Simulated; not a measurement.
**BGePH (doublet): inputs that go wrong at distance Ge2–H4 = 1.566 Å**

1 input is run for BGePH (doublet) as typed; the log has to tell whether the result can be used and what must change.

Method: the settings change from run to run; program: unnamed code, Gaussian basis.

## (1) The system

The geometry derives from a PBE0/def2-TZVP stationary point (not a proven minimum). One bond is set to the value named and the two fragments are kept rigid. No spin-orbit coupling is included. The filled d shell of Ge counts as core when cores are frozen.

4 atoms, charge 0, spin multiplicity 2.

Atoms are counted from 1 here; the program's logs count them from 0.

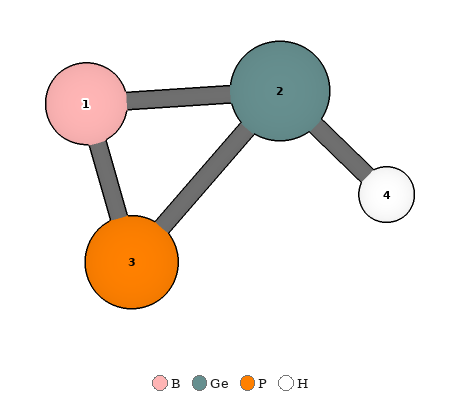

The geometry (boron pink, germanium teal, phosphorus orange, hydrogen white); atoms are numbered from 1 in the order of the file.

## (2) Attempt 1

Contents of in.yaml:

```yaml
crystal:
  periodic: [false, false, false]
  atoms:
    - {symbol: B, position_ang: [0.300000, 0.033178, 1.085825]}
    - {symbol: Ge, position_ang: [0.000000, 0.033178, 0.785825]}
    - {symbol: P, position_ang: [0.000000, 0.305475, -1.589983]}
    - {symbol: H, position_ang: [0.000000, 1.596606, 0.871290]}
basis:
  gaussian: {orbitals: 6-31G}
magnetization: {spin_polarized: false, initial_magnetization: 1}
correlation: {method: mp2, electrons: outside_noble_gas}
```

On the command line:

```
dft run in.yaml --threads 1 --pin off --events-out ev --progress --plain --max-ram 2393MiB
```

Output:

```text
Functional definition: HF
  name "HF"
  cite "Fock, Z. Phys. 61, 126 (1930) doi:10.1007/BF01340294"
  parent pbe
  exchange = exact_x
  correlation = 0
556 factors; integrals over basis functions are off by at most 3.0e-4 eV
mean field evaluation 1: about -65756.3744 eV, gradient 6.2e1 eV
mean field evaluation 2: about -65756.8312 eV, gradient 6.1e1 eV
mean field evaluation 4: about -65759.7515 eV, gradient 7.2e0 eV
mean field evaluation 8: about -65759.8576 eV, gradient 6.8e-1 eV
mean field evaluation 16: about -65759.8724 eV, gradient 1.2e-6 eV
mean field evaluation 32: about -65759.8409 eV, gradient 4.2e-1 eV
mean field evaluation 64: about -65752.0667 eV, gradient 6.7e1 eV
mean field evaluation 96: about -65759.8707 eV, gradient 2.4e-1 eV
a density is far from that of the atoms, so the factors are made again for it
636 factors; integrals over basis functions are off by at most 5.9e-5 eV
mean field evaluation 128: about -65759.8715 eV, gradient 1.2e0 eV
mean field evaluation 160: about -65759.8028 eV, gradient 1.2e0 eV
mean field evaluation 192: about -65759.8361 eV, gradient 8.1e-1 eV
mean field evaluation 224: about -65758.7789 eV, gradient 2.9e1 eV
mean field evaluation 256: about -65759.8729 eV, gradient 2.5e-5 eV
mean field -65759.87288725 eV, -2416.6307549638 hartree, gradient 1.2e-6 eV, S^2 0.750000; 9 other end points of the search recorded, 0 dependent functions left out
mean field evaluation 288: about -65759.9584 eV, gradient 9.9e-2 eV
unrestricted determinant -65760.55008571 eV, -2416.6556415480 hartree, S^2 2.2565
20 core orbitals not correlated: weight in the atoms' cores, before any rotation towards them, 0.427 or more for the frozen orbitals, at most 0.138 for the correlated occupied ones
reference -65759.87288725 eV, -2416.6307549638 hartree; 7, 6 occupied and 26, 27 virtual orbitals, 636 factors
second order -3.03343900 eV of doubles, -0.00817903 eV of singles
Total energy: -65762.91450529 eV, -2416.7425323648 hartree
```

It took 9.5 s on 1 thread of AMD EPYC 7R43, shared host.

Diagnosis: The run converged, which proves nothing about the input. One atom lies on top of another. The shortest distance is 0.42 Å, against 1.57 Å in the geometry of step 1. Its energy belongs to another geometry. To mend it, restore its position.

## (3) Summary

| attempt | level | ended | cause | time |
| --- | --- | --- | --- | --- |
| 1 | MP2 on ROHF/6-31G | converged | one atom lies on top of another | 9.5 s |

1 converged. The input that converges on a wrong geometry or spin is the dangerous one: no error points at it, so geometry and ⟨S²⟩ have to be checked.
